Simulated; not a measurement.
# Cs2TiF6: valence-band photoemission, part 3 of 4

Wanted: projected DOS of Cs2TiF6, weighted into photoemission and X-ray emission spectra, at several levels of theory.

DFT, PBE, plane-wave PAW, default files, scalar-relativistic (the session's first sound run).

So far. Step 2 (The base run): The starting moments died away, so the state found is non-magnetic. Step 3 (With spin–orbit coupling): At this level the gap is 5.15 eV on the path. No moment survives the cycle: this start ends non-magnetic.

### Step 4. With a Hubbard U

This step: DFT, PBE+U, plane-wave PAW, default files, scalar-relativistic.

Semilocal functionals spread d and f electrons too much; a Hubbard U localises them.

input.yaml reads:

```yaml
crystal:
  lattice:
    - [6.213, 0.0, 0.0]
    - [-3.1065, 5.3806158337, 0.0]
    - [0.0, 0.0, 5.004]
  atoms:
    - { symbol: Cs, position: [0.3333333333, 0.6666666667, 0.6928] }
    - { symbol: Cs, position: [0.6666666667, 0.3333333333, 0.3072] }
    - { symbol: Ti, position: [0.0, 0.0, 0.0], spin: 0.6 }
    - { symbol: F, position: [0.856, 0.712, 0.7917] }
    - { symbol: F, position: [0.288, 0.144, 0.7917] }
    - { symbol: F, position: [0.856, 0.144, 0.7917] }
    - { symbol: F, position: [0.712, 0.856, 0.2083] }
    - { symbol: F, position: [0.144, 0.288, 0.2083] }
    - { symbol: F, position: [0.144, 0.856, 0.2083] }
magnetization:
  spin_polarized: true
kpoints:
  mp_grid: { grid: [3, 3, 6] }
  band_path:
    path:
      - [[0.0, 0.0, 0.0], [0.5, 0.0, 0.0], [0.333333, 0.333333, 0.0], [0.0, 0.0, 0.0], [0.0, 0.0, 0.5], [0.5, 0.0, 0.5], [0.333333, 0.333333, 0.5], [0.0, 0.0, 0.5]]
      - [[0.5, 0.0, 0.5], [0.5, 0.0, 0.0]]
      - [[0.333333, 0.333333, 0.5], [0.333333, 0.333333, 0.0]]
    npoints: 10
scf:
  occupations: { method: fermi_dirac, width: 0.02 }
  n_extra_bands: 22
hamiltonian:
  xc: pbe
  pseudopotentials: { kind: paw }
  hubbard: [{ species: Ti, l: d, u_eff: 4 }]
output:
  forces: true
  stress: true
  dos:
    projected: true
    de: 0.05
    e_range: [-30, 12]
    nscf_kmesh: { grid: [12, 12, 8] }
  fatbands: true
```

Started as:

```console
$ dft run input.yaml --threads 4 --pin off --max-ram 8192MiB --backend cpu --events-out ev --progress --plain --runs-dir out
```

Numbers of over 12 decimals in the logs are rounded to 6 here.

The program printed:

```text
Cs: projections on atomic orbitals take those of the free atom [Kr 4d10] 5s2 5p6 6s1, of charge +0.00 (hamiltonian.pseudopotentials.projection_atoms); the dataset's partial waves leave at most 8.5e-6 of an orbital's norm unspanned inside its sphere
Ti: projections on atomic orbitals take those of the free atom [Ne] 3s2 3p6 3d2 4s2, of charge +0.00 (hamiltonian.pseudopotentials.projection_atoms); the dataset's partial waves leave at most 4.1e-7 of an orbital's norm unspanned inside its sphere
F: projections on atomic orbitals take those of the free atom [He] 2s2 2p5, of charge +0.00 (hamiltonian.pseudopotentials.projection_atoms); the dataset's partial waves leave at most 1.6e-8 of an orbital's norm unspanned inside its sphere
[...]
Crystal: 9 atoms, lattice volume = 167.283 Å³
Basis set: ecut = 420 eV, 3287 PW (Γ), exchange–correlation on 90×90×72 points (8 copies of the dense FFT grid, shifted against one another)
Bands: 58, of which v1, the nominal top of the filled ones, is band 36 counted from 1 (35 counted from 0)
Symmetry: 12 space group operations
[...]
k-points: 14 of 54
[...]
Starting moments: Σ|m| = 0.6 μB on 1 of 9 sites
[...]
SCF iter   1: F=—  HF=-18705.320290 eV  |F-HF|=—  |Δ(HF+E_count)|=         —  Δρ=5.05e-2 (↑5.02e-2 ↓5.05e-2)  dr2=1.51e1  dr2_m=1.41e-1  M=0.000 μB ∫|m|=0.387 μB  β_m=0.30  ethr=3.10e-3  ⟨swp⟩=6.0  Hψ=7471  notcnv=0  defer=208
[...]
SCF iter  14: F=-18700.960263 eV  HF=-18700.960263 eV  |F-HF|=5.13e-10  |Δ(HF+E_count)|=  6.26e-10  Δρ=2.63e-7 (↑2.63e-7 ↓2.16e-7)  dr2=6.23e-10  dr2_m=2.23e-11  M=0.000 μB ∫|m|=0.000 μB  ethr=1.93e-11  ⟨swp⟩=2.4  Hψ=4042  notcnv=0
SCF 1 converged in 14 iterations: F = -18700.960263 eV  dr2 = 6.23e-10
[...]
SCF converged after 14 iterations
Magnetization: 0.0000 μB (36.0000 up, 36.0000 down)
Absolute magnetization: 0.0000 μB (∫|ρ↑−ρ↓|, with the PAW one-centre terms)
[...]
Per-site moments (μB) at R_I (Å): [(5.991631651918566e-8, 1.301486), (5.991631645123407e-8, 1.301486), (-1.4761518843827368e-6, 0.770368), (4.0929623905390466e-7, 0.770368), (4.0929623907788035e-7, 0.770368), (4.0929623901506465e-7, 0.770368), (4.092962391732656e-7, 0.770368), (4.0929623898874426e-7, 0.770368), (4.0929623908970514e-7, 0.770368)]
Free energy (F): -18700.960263 eV
[...]
Internal energy: -18700.960263 eV  (E = F + TS)
E sigma→0 (E₀):  -18700.960263 eV
Fermi energy:    4.591517 eV
[...]
--- Forces (eV/Å), atoms counted from 1 ---
  atom   1  Cs     0.00000000     0.00000000     0.03326832
  atom   2  Cs     0.00000000    -0.00000000    -0.03326832
  atom   3  Ti     0.00000000    -0.00000000     0.00000000
  atom   4  F      0.00000000    -0.59978721    -0.43668046
  atom   5  F      0.51943096     0.29989361    -0.43668046
  atom   6  F     -0.51943096     0.29989361    -0.43668046
  atom   7  F     -0.51943096    -0.29989361     0.43668046
  atom   8  F      0.00000000     0.59978721     0.43668046
  atom   9  F      0.51943096    -0.29989361     0.43668046
  max |Σ_I F_I| component: 2.22e-16 eV/Å
--- Stress (GPa, compression-positive) ---
        4.004040       0.000000       0.000000
        0.000000       4.004040       0.000000
        0.000000       0.000000       3.958426
  P = ⅓ Tr σ = 3.9888 GPa (39.888 kbar)
--- Band table (eV; the first three rows and the last of 28) ---
  k-point 0 ↑: bands = [... 32 lower, 1.6585, 1.7733, 1.8452, 1.8452, 7.3367, 7.4227, 7.4227, 9.6861, ... 18 higher]
  k-point 1 ↑: bands = [... 32 lower, 1.5096, 1.7545, 1.8428, 1.8428, 7.3602, 7.4156, 7.4156, 9.7095, ... 18 higher]
  k-point 2 ↑: bands = [... 32 lower, 1.4767, 1.7134, 1.8253, 1.8253, 7.4019, 7.4019, 7.4096, 9.6386, ... 18 higher]
  k-point 13 ↓: bands = [... 32 lower, 1.4107, 1.6887, 1.7535, 1.7535, 7.4018, 7.4018, 7.4856, 9.6165, ... 18 higher]
Occupation matrices written to <dir>
```

The job ended after 38 s (4 threads of Intel Xeon at 2.60GHz (Ice Lake), shared host; peak memory 1.7 GiB).

Numbers from this step:

```
free energy                                    : -18700.9603 eV
Fermi energy                                   : 4.592 eV
symmetry operations                            : 12
pressure                                       : 3.989 GPa
gap on the k-mesh                              : 5.492 eV
share of occupied states in no projected shell : 0.0035 of the occupied states in the window
gap on the path                                : 5.492 eV
least direct gap on the path                   : 5.492 eV
```

Electronic bands along the path, in eV, zero at the valence-band maximum; # counts the bands kept:

```
    point  up #21  up #22  up #23  up #24  down #21  down #22  down #23  down #24
        Γ   -0.19   -0.07    0.00    0.00     -0.19     -0.07      0.00      0.00
        M   -0.27   -0.12   -0.12   -0.06     -0.27     -0.12     -0.12     -0.06
        K   -0.29   -0.13   -0.09   -0.09     -0.29     -0.13     -0.09     -0.09
        Γ   -0.19   -0.07    0.00    0.00     -0.19     -0.07      0.00      0.00
        A   -0.35   -0.15   -0.04   -0.04     -0.35     -0.15     -0.04     -0.04
        L   -0.38   -0.19   -0.13   -0.04     -0.38     -0.19     -0.13     -0.04
        H   -0.43   -0.16   -0.09   -0.09     -0.43     -0.16     -0.09     -0.09
        A   -0.35   -0.15   -0.04   -0.04     -0.35     -0.15     -0.04     -0.04
jump to L   -0.38   -0.19   -0.13   -0.04     -0.38     -0.19     -0.13     -0.04
        M   -0.27   -0.12   -0.12   -0.06     -0.27     -0.12     -0.12     -0.06
jump to H   -0.43   -0.16   -0.09   -0.09     -0.43     -0.16     -0.09     -0.09
        K   -0.29   -0.13   -0.09   -0.09     -0.29     -0.13     -0.09     -0.09
```

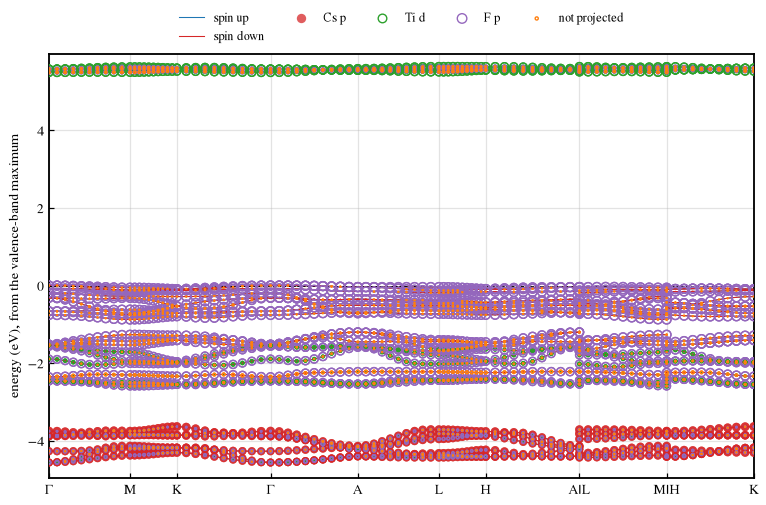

Electronic bands along the path; the two colours are the two spins; dots are coloured as in the legend, and their area grows with the weight.

The DOS has structure finer than the step of the table below, so its rows give means over 2 eV, whole bins alone (the curve runs from -21.5 to 14.7 eV). Peaks (eV: height): total -19.6: 40, -19.3: 53.5, -17.0: 40, 5.6: 48.3; F 2p -2.4: 14.9, -1.4: 23.6, -0.6: 28.2, -0.1: 31.4; Cs 5p -4.3: 17.2, -3.8: 17.1; Ti 3d 5.6: 39.5, 7.8: 11.5; Cs 6p -2.4: 1.08, -1.7: 1.54, -1.4: 1.07, -0.4: 0.722.

* holds the states left over by the projection beside any projected weight of its own. The DOS by E, zero at the valence-band maximum; means over each step; 7 of 10 lines; values in states/eV/cell:

```
E (eV)  total     F 2p    Cs 5p    Ti 3d    Cs 6p   Ti 4p*   Cs 6s
   -20   6.00   0.0116  0.00522    0.139        0   0.0625  0.0636
   -18   1.29  0.00426   3.1e-4  0.00126        0   8.4e-5  0.0319
   -16  0.711  0.00235   1.7e-4   6.9e-4        0   4.6e-5  0.0176
   -14      0        0        0        0        0        0       0
   -12      0        0        0        0        0        0       0
   -10      0        0        0        0        0        0       0
    -8      0        0        0        0        0        0       0
    -6      0        0        0        0        0        0       0
    -4   6.00    0.586     5.31   0.0530        0  0.00443  0.0306
    -2   9.00     7.45   9.0e-5    0.791    0.482   0.0949  0.0381
     0   9.00     8.74        0  0.00575    0.163   0.0562  0.0285
     2      0        0        0        0        0        0       0
     4      0        0        0        0        0        0       0
     6   3.00    0.425        0     2.45   6.2e-4   0.0979  0.0242
     8   2.26    0.401        0     1.38  0.00825    0.133   0.206
    10   6.29    0.121        0   0.0623   0.0203     4.78   0.989
    12   4.69   0.0357        0   0.0174  0.00413     4.32   0.175
```

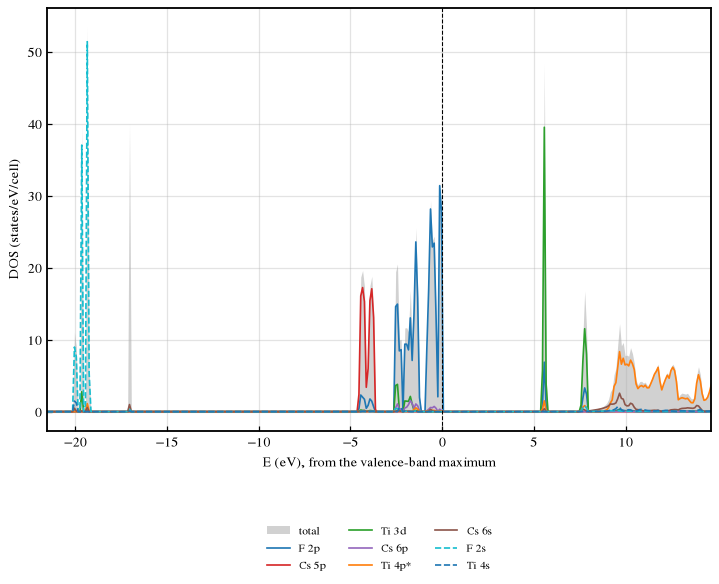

DOS against E.

Maxima picked by a test of local sharpness, so broad peaks and shoulders can be missing; peaks within 0.45 eV of a curve's cut are left out. Valence peaks, by row:

```
photon energy (eV)  binding energy (eV)  height (% of the maximum within 13 eV)  main shell  its share (%)
              21.2                4.154                                     100       Cs 5p          96.49
              21.2                2.354                                   25.78        F 2p          78.78
              21.2                1.504                                   32.96        F 2p          91.98
              21.2               0.5039                                    46.1        F 2p          98.56
                60                19.45                                   17.96        F 2s          93.92
                60                4.204                                   10.73        F 2p          65.95
                60                2.354                                   50.79        F 2p          87.76
                60                1.504                                   69.51        F 2p          95.72
                60               0.5039                                     100        F 2p          99.73
              1487                19.45                                   109.3        F 2s          98.43
              1487                17.05                                   45.61       Cs 5s          90.92
              1487                4.154                                     100       Cs 5p          98.59
              1487                2.404                                   11.87        F 2p          45.92
              1487                1.504                                   10.68        F 2p          77.36
              1487               0.5039                                   13.38        F 2p           92.6
              5415                19.45                                   51.21        F 2s          95.84
              5415                17.05                                    62.4       Cs 5s          96.82
              5415                4.154                                     100       Cs 5p          99.59
              5950                19.45                                   49.35        F 2s           95.5
              5950                17.05                                   65.43       Cs 5s          97.07
              5950                4.154                                     100       Cs 5p           99.6
```

Spectra as before, but with a recipe of its own (widths, and in some runs the light), which changes peak heights and what is resolved: Gaussian 0.35 eV, Lorentzian 0.2 eV plus 0.03 times the binding energy, linear light, analyser at 0°, Fermi edge at 77 K; some photon energies differ too.

The two runs compared:

```
                         quantity  this run  base run  difference
             gap on the path (eV)    5.4915    5.1746       0.317
least direct gap on the path (eV)    5.4915    5.1746       0.317
           gap on the k-mesh (eV)    5.4915    5.1746       0.317
```

One result that differs is the gap on the k-mesh, 5.49 eV against 5.17 eV.

The starting moments have collapsed: the run ends non-magnetic.

### Step 5. With r²SCAN

This step: DFT, r2SCAN, plane-wave PAW, default files, scalar-relativistic.

The run is repeated with r²SCAN on the same cell, to see how much the levels hang on the functional.

input.yaml: that of step 4 with these lines changed.

```diff
@@ -29,5 +29,4 @@
 hamiltonian:
-  xc: pbe
+  xc: r2scan
   pseudopotentials: { kind: paw }
-  hubbard: [{ species: Ti, l: d, u_eff: 4 }]
 output:
```

The program printed:

```text
[...]
Crystal: 9 atoms, lattice volume = 167.283 Å³
Basis set: ecut = 500 eV, 4303 PW (Γ), exchange–correlation on 192×192×160 points (64 copies of the dense FFT grid, shifted against one another)
Bands: 58, of which v1, the nominal top of the filled ones, is band 36 counted from 1 (35 counted from 0)
Symmetry: 12 space group operations
[...]
k-points: 14 of 54
[...]
Starting moments: Σ|m| = 0.6 μB on 1 of 9 sites
[...]
SCF iter   1: F=—  HF=-18752.915087 eV  |F-HF|=—  |Δ(HF+E_count)|=         —  Δρ=4.32e-2 (↑4.32e-2 ↓4.20e-2)  dr2=1.07e1  dr2_τ=3.48e-2  dr2_m=9.29e-2  M=0.000 μB ∫|m|=0.340 μB  β_m=0.30  ethr=3.10e-3  ⟨swp⟩=6.0  Hψ=7459  notcnv=0  defer=210
[...]
SCF iter  15: F=-18749.307987 eV  HF=-18749.307987 eV  |F-HF|=2.29e-10  |Δ(HF+E_count)|=   1.23e-8  Δρ=3.95e-7 (↑2.64e-7 ↓3.95e-7)  dr2=6.73e-10  dr2_τ=1.10e-11  dr2_m=1.74e-11  M=0.000 μB ∫|m|=0.000 μB  ethr=6.71e-12  ⟨swp⟩=12.7  Hψ=10460  notcnv=0
SCF 1 converged in 15 iterations: F = -18749.307987 eV  dr2 = 6.73e-10
[...]
this state was not tested for a lower state beside it, because the mixer in use, unlike msr1, does not test its closes by its own steps (another_mixer; see scf.mixing.algorithm and scf.lower_state_search)
[...]
SCF converged after 15 iterations
Magnetization: 0.0000 μB (36.0000 up, 36.0000 down)
Absolute magnetization: 0.0000 μB (∫|ρ↑−ρ↓|, with the PAW one-centre terms)
[...]
Per-site moments (μB) at R_I (Å): [(-2.0373539251748088e-8, 1.301486), (-2.037353916619116e-8, 1.301486), (-5.349921216485052e-7, 0.770368), (2.7298081489934484e-7, 0.770368), (2.729808148887839e-7, 0.770368), (2.7298081486238493e-7, 0.770368), (2.729808149263879e-7, 0.770368), (2.729808148997115e-7, 0.770368), (2.72980814943918e-7, 0.770368)]
Free energy (F): -18749.307987 eV
[...]
Internal energy: -18749.307987 eV  (E = F + TS)
E sigma→0 (E₀):  -18749.307987 eV
Fermi energy:    4.020067 eV
[...]
--- Forces (eV/Å), atoms counted from 1 ---
  atom   1  Cs     0.00000000     0.00000000     0.04894461
  atom   2  Cs     0.00000000    -0.00000000    -0.04894461
  atom   3  Ti    -0.00000000    -0.00000000     0.00000000
  atom   4  F      0.00000000    -0.20796874    -0.18749138
  atom   5  F      0.18010621     0.10398437    -0.18749138
  atom   6  F     -0.18010621     0.10398437    -0.18749138
  atom   7  F     -0.18010621    -0.10398437     0.18749138
  atom   8  F      0.00000000     0.20796874     0.18749138
  atom   9  F      0.18010621    -0.10398437     0.18749138
  max |Σ_I F_I| component: 2.78e-17 eV/Å
--- Stress (GPa, compression-positive) ---
        0.641786       0.000000       0.000000
        0.000000       0.641786      -0.000000
        0.000000      -0.000000       0.846925
  P = ⅓ Tr σ = 0.7102 GPa (7.102 kbar)
--- Band table (eV; the first three rows and the last of 28) ---
  k-point 0 ↑: bands = [... 32 lower, 1.0312, 1.1246, 1.1971, 1.1971, 6.8521, 6.9157, 6.9157, 9.6819, ... 18 higher]
  k-point 1 ↑: bands = [... 32 lower, 0.8889, 1.1059, 1.1938, 1.1938, 6.8653, 6.9108, 6.9108, 9.6529, ... 18 higher]
  k-point 2 ↑: bands = [... 32 lower, 0.8512, 1.0654, 1.1742, 1.1742, 6.8911, 6.9011, 6.9011, 9.5591, ... 18 higher]
  k-point 13 ↓: bands = [... 32 lower, 0.7627, 1.0509, 1.1019, 1.1019, 6.9002, 6.9002, 6.9484, 9.5610, ... 18 higher]
```

The job ended after 61 s (4 threads; peak memory 1.9 GiB).

This step gave:

| Quantity | Value |
| --- | --- |
| free energy | -18749.3080 eV |
| Fermi energy | 4.020 eV |
| pressure | 0.7102 GPa |
| gap on the k-mesh | 5.655 eV |
| share of occupied states in no projected shell | 0.0031 of the occupied states in the window |
| gap on the path | 5.655 eV |
| least direct gap on the path | 5.655 eV |

The electronic bands at the labelled points (eV, zero at the valence-band maximum; # counts the bands kept):

```
    point  up #21  up #22  up #23  up #24  down #21  down #22  down #23  down #24
        Γ   -0.17   -0.07    0.00    0.00     -0.17     -0.07      0.00      0.00
        M   -0.25   -0.12   -0.12   -0.06     -0.25     -0.12     -0.12     -0.06
        K   -0.27   -0.12   -0.10   -0.10     -0.27     -0.12     -0.10     -0.10
        Γ   -0.17   -0.07    0.00    0.00     -0.17     -0.07      0.00      0.00
        A   -0.34   -0.15   -0.04   -0.04     -0.34     -0.15     -0.04     -0.04
        L   -0.37   -0.18   -0.13   -0.04     -0.37     -0.18     -0.13     -0.04
        H   -0.43   -0.15   -0.10   -0.10     -0.43     -0.15     -0.10     -0.10
        A   -0.34   -0.15   -0.04   -0.04     -0.34     -0.15     -0.04     -0.04
jump to L   -0.37   -0.18   -0.13   -0.04     -0.37     -0.18     -0.13     -0.04
        M   -0.25   -0.12   -0.12   -0.06     -0.25     -0.12     -0.12     -0.06
jump to H   -0.43   -0.15   -0.10   -0.10     -0.43     -0.15     -0.10     -0.10
        K   -0.27   -0.12   -0.10   -0.10     -0.27     -0.12     -0.10     -0.10
```

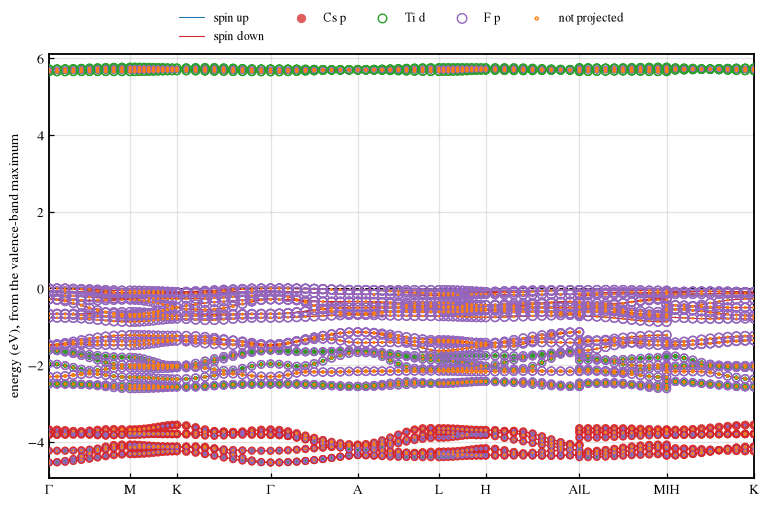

Electronic bands along the path; the two colours are the two spins; dots are coloured as in the legend, and their area grows with the weight.

(Part 3 of 4 ends here.)

[Logs are printed without paths, hosts, clocks, repeated set-up lines and the standing remarks that a program may print on its own settings, such as how far it seeks lower states.]

[Hosts, paths, dates, database ids (printed as entryN), source tags and the programs' standing remarks are cut or masked in the printed files.]

[Maps of the electrostatic potential energy from the program leave out the sawtooth potential of an applied field or a dipole correction, so their vacuum need not be flat; work functions include it.]

[Peak lists hold at most the 14 tallest peaks of each spectrum; further lines can be left out.]
